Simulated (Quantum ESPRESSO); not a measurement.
# TaN: single-point calculation (part 1 of 3)

System: TaN (2 atoms in the cell).
Method: Kohn-Sham DFT of a periodic cell, PBE, DFT+U, GBRV 1.5 PBE, spin-polarised (Quantum ESPRESSO 7.5).

The structure derives from an entry of the Crystallography Open Database.

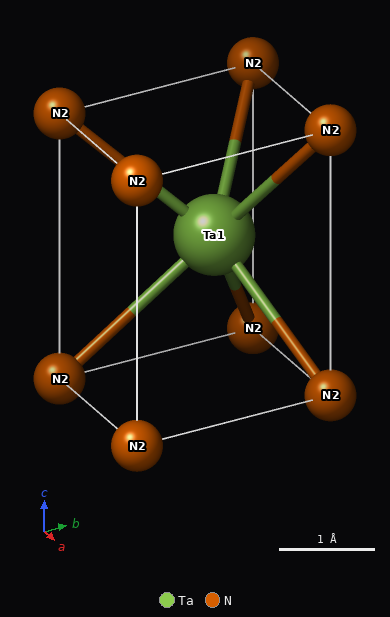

Figure 1. The structure (ball-and-stick view of the cell of the calculation, seen slightly off an axis; atoms are numbered from 1 in the order of the input). An atom can appear more than once, as a periodic image. Near neighbours in the periodic cell (some may lie outside the picture): Ta has 6 N at 2.23 Å and 8 Ta at 2.88 to 2.94 Å; N has 6 Ta at 2.23 Å.

Results in brief:

| quantity | value |
| --- | --- |
| outcome | converged |
| space group (tolerance 0.01 Å) | P-6m2 (187) |
| electrons treated | 18 |
| free energy | −2202.2573 eV |
| Fermi energy | 20.642 eV |
| gap on the k-point mesh | none (metallic) |
| net moment of the cell | 0.01 μB |
| integrated absolute moment | 0.01 μB |
| largest force (length of the vector) | 0.001 eV/Å |
| hardware | 2 threads of Arm Neoverse V2, 24 GiB of memory available, shared host |
| wall time | 2 min (CPU time 4 min) |
| peak memory | 0.36 GiB |

Notes:

Notes on the run: SCF correction compared to forces is large; negative rho. Points of doubt noted for this run: coarse mesh. Spin–orbit coupling is left out, which matters for Ta.

Input:
```
&CONTROL
  calculation = 'scf'
  prefix = 'pwscf'
  outdir = './tmp'
  pseudo_dir = './pseudo'
  tprnfor = .true.
  disk_io = 'nowf'
/
&SYSTEM
  ibrav = 0
  nat = 2
  ntyp = 2
  ecutwfc = 56
  ecutrho = 448
  nbnd = 18
  occupations = 'smearing'
  smearing = 'gaussian'
  degauss = 0.00367493
  nspin = 2
  starting_magnetization(1) = 0.1538
  starting_magnetization(2) = 0
  nosym = .true.
/
&ELECTRONS
  conv_thr = 5d-07
  electron_maxstep = 100
  mixing_beta = 0.7
  mixing_ndim = 20
  startingpot = 'file'
  mixing_fixed_ns = 5
/
ATOMIC_SPECIES
Ta   180.9479 ta_pbe_v1.uspp.F.UPF
N     14.0070 n_pbe_v1.2.uspp.F.UPF
CELL_PARAMETERS angstrom
   2.9380011100    0.0000000000    0.0000000000
  -1.4690005500    2.5443836000    0.0000000000
   0.0000000000    0.0000000000    2.8830022100
ATOMIC_POSITIONS crystal
Ta     0.3333333333    0.6666666667    0.5000000000
N      0.0000000000    0.0000000000    0.0000000000
K_POINTS automatic
6 6 5 0 0 0
HUBBARD {ortho-atomic}
U Ta-5d 4.0
```

File start.in:
```
&CONTROL
  calculation = 'scf'
  prefix = 'pwscf'
  outdir = './tmp'
  pseudo_dir = './pseudo'
  disk_io = 'nowf'
/
&SYSTEM
  ibrav = 0
  nat = 2
  ntyp = 2
  ecutwfc = 56
  ecutrho = 448
  nbnd = 18
  occupations = 'smearing'
  smearing = 'gaussian'
  degauss = 0.00367493
  nspin = 2
  starting_magnetization(1) = 0.1538
  starting_magnetization(2) = 0
  nosym = .true.
/
&ELECTRONS
  conv_thr = 5d-07
  electron_maxstep = 1
  mixing_beta = 0.7
  mixing_ndim = 20
  scf_must_converge = .false.
/
ATOMIC_SPECIES
Ta   180.9479 ta_pbe_v1.uspp.F.UPF
N     14.0070 n_pbe_v1.2.uspp.F.UPF
CELL_PARAMETERS angstrom
   2.9380011100    0.0000000000    0.0000000000
  -1.4690005500    2.5443836000    0.0000000000
   0.0000000000    0.0000000000    2.8830022100
ATOMIC_POSITIONS crystal
Ta     0.3333333333    0.6666666667    0.5000000000
N      0.0000000000    0.0000000000    0.0000000000
K_POINTS automatic
6 6 5 0 0 0
HUBBARD {ortho-atomic}
U Ta-5d 4.0
```

Launched with:
```bash
OMP_NUM_THREADS=1 mpirun -n 2 pw.x -nk 2 -in start.in > start.out
cp occup.txt tmp/pwscf.save/occup.txt
OMP_NUM_THREADS=1 mpirun -n 2 pw.x -nk 2 -in pw.in > pw.out
```

Output:
```
This program is part of the open-source Quantum ESPRESSO suite
     for quantum simulation of materials; please cite
         "P. Giannozzi et al., J. Phys.:Condens. Matter 21 395502 (2009);
         "P. Giannozzi et al., J. Phys.:Condens. Matter 29 465901 (2017);
         "P. Giannozzi et al., J. Chem. Phys. 152 154105 (2020);
          URL
     in publications or presentations arising from this work. More details at

     K-points division:     npool     =       2
     Subspace diagonalization in iterative solution of the eigenvalue problem:
     a serial algorithm will be used

     G-vector sticks info
     --------------------
     sticks:   dense  smooth     PW     G-vecs:    dense   smooth      PW
     Sum         955     475    163                23323     8299    1641

     Using Slab Decomposition

     bravais-lattice index     =            0
     lattice parameter (alat)  =       5.5520  a.u.
     unit-cell volume          =     145.4374 (a.u.)^3
     number of atoms/cell      =            2
     number of atomic types    =            2
     number of electrons       =        18.00
     number of Kohn-Sham states=           18
     kinetic-energy cutoff     =      56.0000  Ry
     charge density cutoff     =     448.0000  Ry
     scf convergence threshold =      5.0E-07
     mixing beta               =       0.7000
     number of iterations used =           20  plain     mixing
     Exchange-correlation= SLA  PW   PBE  PBE
                           (   1   4   3   4   0   0   0)
     Hubbard projectors: ortho-atomic
     Hubbard parameters of DFT+U (Dudarev formulation) in eV:
     U(Ta-5d) =  4.0000

     Internal variables: lda_plus_u =T, lda_plus_u_kind = 0

     Internal variables: orbital_resolved =F, hub_pot_fix =F, apply_U = F

     celldm(1)=   5.552017  celldm(2)=   0.000000  celldm(3)=   0.000000
     celldm(4)=   0.000000  celldm(5)=   0.000000  celldm(6)=   0.000000

     crystal axes: (cart. coord. in units of alat)
               a(1) = (   1.000000   0.000000   0.000000 )
               a(2) = (  -0.500000   0.866025   0.000000 )
               a(3) = (   0.000000   0.000000   0.981280 )

     reciprocal axes: (cart. coord. in units 2 pi/alat)
               b(1) = (  1.000000  0.577350 -0.000000 )
               b(2) = (  0.000000  1.154701  0.000000 )
               b(3) = (  0.000000 -0.000000  1.019077 )

     PseudoPot. # 1 for Ta read from file:
     ta_pbe_v1.uspp.F.UPF
     Pseudo is Ultrasoft + core correction, Zval = 13.0
     Generated by new atomic code, or converted to UPF format
     Using radial grid of  921 points,  7 beta functions with:
                l(1) =   0
                l(2) =   0
                l(3) =   1
                l(4) =   1
                l(5) =   2
                l(6) =   2
                l(7) =   3
     Q(r) pseudized with  6 coefficients,  rinner =    1.300   1.300   1.300
                                                       1.300   1.300   1.300
                                                       1.300

     PseudoPot. # 2 for N  read from file:
     n_pbe_v1.2.uspp.F.UPF
     Pseudo is Ultrasoft + core correction, Zval =  5.0
     Generated by new atomic code, or converted to UPF format
     Using radial grid of  729 points,  4 beta functions with:
                l(1) =   0
                l(2) =   0
                l(3) =   1
                l(4) =   1
     Q(r) pseudized with  8 coefficients,  rinner =    0.900   0.900   0.900

     atomic species   valence    mass     pseudopotential
     Ta               13.00   180.94790     Ta( 1.00)
     N                 5.00    14.00700     N ( 1.00)

     Starting magnetic structure
     atomic species   magnetization
     Ta              0.154
     N               0.000

     No symmetry found

   Cartesian axes

     site n.     atom                  positions (alat units)
         1        Ta     tau(   1) = (   0.0000000   0.5773503   0.4906401  )
         2        N      tau(   2) = (   0.0000000   0.0000000   0.0000000  )

     number of k points=    92  Gaussian smearing, width (Ry)=  0.0037
                       cart. coord. in units 2pi/alat
        k(    1) = (   0.0000000   0.0000000   0.0000000), wk =   0.0055556
        k(    2) = (   0.0000000   0.0000000   0.2038154), wk =   0.0111111
        k(    3) = (   0.0000000   0.0000000   0.4076308), wk =   0.0111111
        k(    4) = (   0.0000000   0.1924501   0.0000000), wk =   0.0111111
        k(    5) = (   0.0000000   0.1924501   0.2038154), wk =   0.0111111
        k(    6) = (   0.0000000   0.1924501   0.4076308), wk =   0.0111111
        k(    7) = (   0.0000000   0.1924501  -0.4076308), wk =   0.0111111
        k(    8) = (   0.0000000   0.1924501  -0.2038154), wk =   0.0111111
        k(    9) = (   0.0000000   0.3849002   0.0000000), wk =   0.0111111
        k(   10) = (   0.0000000   0.3849002   0.2038154), wk =   0.0111111
        k(   11) = (   0.0000000   0.3849002   0.4076308), wk =   0.0111111
        k(   12) = (   0.0000000   0.3849002  -0.4076308), wk =   0.0111111
        k(   13) = (   0.0000000   0.3849002  -0.2038154), wk =   0.0111111
        k(   14) = (   0.0000000  -0.5773503   0.0000000), wk =   0.0055556
        k(   15) = (   0.0000000  -0.5773503   0.2038154), wk =   0.0111111
        k(   16) = (   0.0000000  -0.5773503   0.4076308), wk =   0.0111111
        k(   17) = (   0.1666667   0.0962250   0.0000000), wk =   0.0111111
        k(   18) = (   0.1666667   0.0962250   0.2038154), wk =   0.0111111
        k(   19) = (   0.1666667   0.0962250   0.4076308), wk =   0.0111111
        k(   20) = (   0.1666667   0.0962250  -0.4076308), wk =   0.0111111
        k(   21) = (   0.1666667   0.0962250  -0.2038154), wk =   0.0111111
        k(   22) = (   0.1666667   0.2886751   0.0000000), wk =   0.0111111
        k(   23) = (   0.1666667   0.2886751   0.2038154), wk =   0.0111111
        k(   24) = (   0.1666667   0.2886751   0.4076308), wk =   0.0111111
        k(   25) = (   0.1666667   0.2886751  -0.4076308), wk =   0.0111111
        k(   26) = (   0.1666667   0.2886751  -0.2038154), wk =   0.0111111
        k(   27) = (   0.1666667   0.4811252   0.0000000), wk =   0.0111111
        k(   28) = (   0.1666667   0.4811252   0.2038154), wk =   0.0111111
        k(   29) = (   0.1666667   0.4811252   0.4076308), wk =   0.0111111
        k(   30) = (   0.1666667   0.4811252  -0.4076308), wk =   0.0111111
        k(   31) = (   0.1666667   0.4811252  -0.2038154), wk =   0.0111111
        k(   32) = (   0.1666667  -0.4811252   0.0000000), wk =   0.0111111
        k(   33) = (   0.1666667  -0.4811252   0.2038154), wk =   0.0111111
        k(   34) = (   0.1666667  -0.4811252   0.4076308), wk =   0.0111111
        k(   35) = (   0.1666667  -0.4811252  -0.4076308), wk =   0.0111111
        k(   36) = (   0.1666667  -0.4811252  -0.2038154), wk =   0.0111111
        k(   37) = (   0.1666667  -0.2886751   0.0000000), wk =   0.0111111
        k(   38) = (   0.1666667  -0.2886751   0.2038154), wk =   0.0111111
        k(   39) = (   0.1666667  -0.2886751   0.4076308), wk =   0.0111111
        k(   40) = (   0.1666667  -0.2886751  -0.4076308), wk =   0.0111111
        k(   41) = (   0.1666667  -0.2886751  -0.2038154), wk =   0.0111111
        k(   42) = (   0.1666667  -0.0962250   0.0000000), wk =   0.0111111
        k(   43) = (   0.1666667  -0.0962250   0.2038154), wk =   0.0111111
        k(   44) = (   0.1666667  -0.0962250   0.4076308), wk =   0.0111111
        k(   45) = (   0.1666667  -0.0962250  -0.4076308), wk =   0.0111111
        k(   46) = (   0.1666667  -0.0962250  -0.2038154), wk =   0.0111111
        k(   47) = (   0.3333333   0.1924501   0.0000000), wk =   0.0111111
        k(   48) = (   0.3333333   0.1924501   0.2038154), wk =   0.0111111
        k(   49) = (   0.3333333   0.1924501   0.4076308), wk =   0.0111111
        k(   50) = (   0.3333333   0.1924501  -0.4076308), wk =   0.0111111
        k(   51) = (   0.3333333   0.1924501  -0.2038154), wk =   0.0111111
        k(   52) = (   0.3333333   0.3849002   0.0000000), wk =   0.0111111
        k(   53) = (   0.3333333   0.3849002   0.2038154), wk =   0.0111111
        k(   54) = (   0.3333333   0.3849002   0.4076308), wk =   0.0111111
        k(   55) = (   0.3333333   0.3849002  -0.4076308), wk =   0.0111111
        k(   56) = (   0.3333333   0.3849002  -0.2038154), wk =   0.0111111
        k(   57) = (   0.3333333   0.5773503   0.0000000), wk =   0.0111111
        k(   58) = (   0.3333333   0.5773503   0.2038154), wk =   0.0111111
        k(   59) = (   0.3333333   0.5773503   0.4076308), wk =   0.0111111
        k(   60) = (   0.3333333   0.5773503  -0.4076308), wk =   0.0111111
        k(   61) = (   0.3333333   0.5773503  -0.2038154), wk =   0.0111111
        k(   62) = (   0.3333333  -0.3849002   0.0000000), wk =   0.0111111
        k(   63) = (   0.3333333  -0.3849002   0.2038154), wk =   0.0111111
        k(   64) = (   0.3333333  -0.3849002   0.4076308), wk =   0.0111111
        k(   65) = (   0.3333333  -0.3849002  -0.4076308), wk =   0.0111111
        k(   66) = (   0.3333333  -0.3849002  -0.2038154), wk =   0.0111111
        k(   67) = (   0.3333333  -0.1924501   0.0000000), wk =   0.0111111
        k(   68) = (   0.3333333  -0.1924501   0.2038154), wk =   0.0111111
        k(   69) = (   0.3333333  -0.1924501   0.4076308), wk =   0.0111111
        k(   70) = (   0.3333333  -0.1924501  -0.4076308), wk =   0.0111111
        k(   71) = (   0.3333333  -0.1924501  -0.2038154), wk =   0.0111111
        k(   72) = (   0.3333333  -0.0000000   0.0000000), wk =   0.0111111
        k(   73) = (   0.3333333  -0.0000000   0.2038154), wk =   0.0111111
        k(   74) = (   0.3333333  -0.0000000   0.4076308), wk =   0.0111111
        k(   75) = (   0.3333333  -0.0000000  -0.4076308), wk =   0.0111111
        k(   76) = (   0.3333333  -0.0000000  -0.2038154), wk =   0.0111111
        k(   77) = (  -0.5000000  -0.2886751   0.0000000), wk =   0.0055556
        k(   78) = (  -0.5000000  -0.2886751   0.2038154), wk =   0.0111111
        k(   79) = (  -0.5000000  -0.2886751   0.4076308), wk =   0.0111111
        k(   80) = (  -0.5000000  -0.0962250   0.0000000), wk =   0.0111111
        k(   81) = (  -0.5000000  -0.0962250   0.2038154), wk =   0.0111111
        k(   82) = (  -0.5000000  -0.0962250   0.4076308), wk =   0.0111111
        k(   83) = (  -0.5000000  -0.0962250  -0.4076308), wk =   0.0111111
        k(   84) = (  -0.5000000  -0.0962250  -0.2038154), wk =   0.0111111
        k(   85) = (  -0.5000000   0.0962250   0.0000000), wk =   0.0111111
        k(   86) = (  -0.5000000   0.0962250   0.2038154), wk =   0.0111111
        k(   87) = (  -0.5000000   0.0962250   0.4076308), wk =   0.0111111
        k(   88) = (  -0.5000000   0.0962250  -0.4076308), wk =   0.0111111
        k(   89) = (  -0.5000000   0.0962250  -0.2038154), wk =   0.0111111
        k(   90) = (  -0.5000000  -0.8660254   0.0000000), wk =   0.0055556
        k(   91) = (  -0.5000000  -0.8660254   0.2038154), wk =   0.0111111
        k(   92) = (  -0.5000000  -0.8660254   0.4076308), wk =   0.0111111

     Dense  grid:    23323 G-vectors     FFT dimensions: (  40,  40,  40)

     Smooth grid:     8299 G-vectors     FFT dimensions: (  27,  27,  25)

     Generating pointlists ...
     new r_m :   0.3125 (alat units)  1.7352 (a.u.) for type    1
     new r_m :   0.3125 (alat units)  1.7352 (a.u.) for type    2

     The initial density is read from file :
     ./tmp/pwscf.save/charge-density

     negative rho (up, down):  4.991E-02 4.848E-02
     Number of Hubbard iterations with fixed ns =  5

     STARTING HUBBARD OCCUPATIONS:

     =================== HUBBARD OCCUPATIONS ===================
     ------------------------ ATOM    1 ------------------------
     Tr[ns(  1)] (up, down, total) =   2.00010  0.00000  2.00010
     Atomic magnetic moment for atom   1 =   2.00010
     SPIN  1
     eigenvalues:
      -0.000 -0.000  0.000  1.000  1.000
     eigenvectors (columns):
       0.149 -0.745 -0.412  0.214  0.456
      -0.206 -0.534  0.809 -0.132 -0.012
       0.575 -0.254  0.014  0.284 -0.724
      -0.775 -0.208 -0.307  0.213 -0.464
       0.063 -0.229 -0.285 -0.900 -0.228
     occupation matrix ns (before diag.):
       0.254 -0.034 -0.269 -0.166 -0.297
      -0.034  0.018 -0.028 -0.022  0.121
      -0.269 -0.028  0.605  0.397 -0.090
      -0.166 -0.022  0.397  0.261 -0.086
      -0.297  0.121 -0.090 -0.086  0.863
     SPIN  2
     eigenvalues:
       0.000  0.000  0.000  0.000  0.000
     eigenvectors (columns):
       1.000  0.000  0.000  0.000  0.000
       0.000  1.000  0.000  0.000  0.000
       0.000  0.000  1.000  0.000  0.000
       0.000  0.000  0.000  1.000  0.000
       0.000  0.000  0.000  0.000  1.000
     occupation matrix ns (before diag.):
       0.000  0.000  0.000  0.000  0.000
       0.000  0.000  0.000  0.000  0.000
       0.000  0.000  0.000  0.000  0.000
       0.000  0.000  0.000  0.000  0.000
       0.000  0.000  0.000  0.000  0.000

     Number of occupied Hubbard levels =    2.0001

     Atomic wfc used for Hubbard projectors are orthogonalized

     Starting wfcs are   17 randomized atomic wfcs +    1 random wfcs

     Self-consistent Calculation

     iteration #  1     ecut=    56.00 Ry     beta= 0.70
     Davidson diagonalization with overlap
     ethr =  1.00E-05,  avg # of iterations =  8.5
```
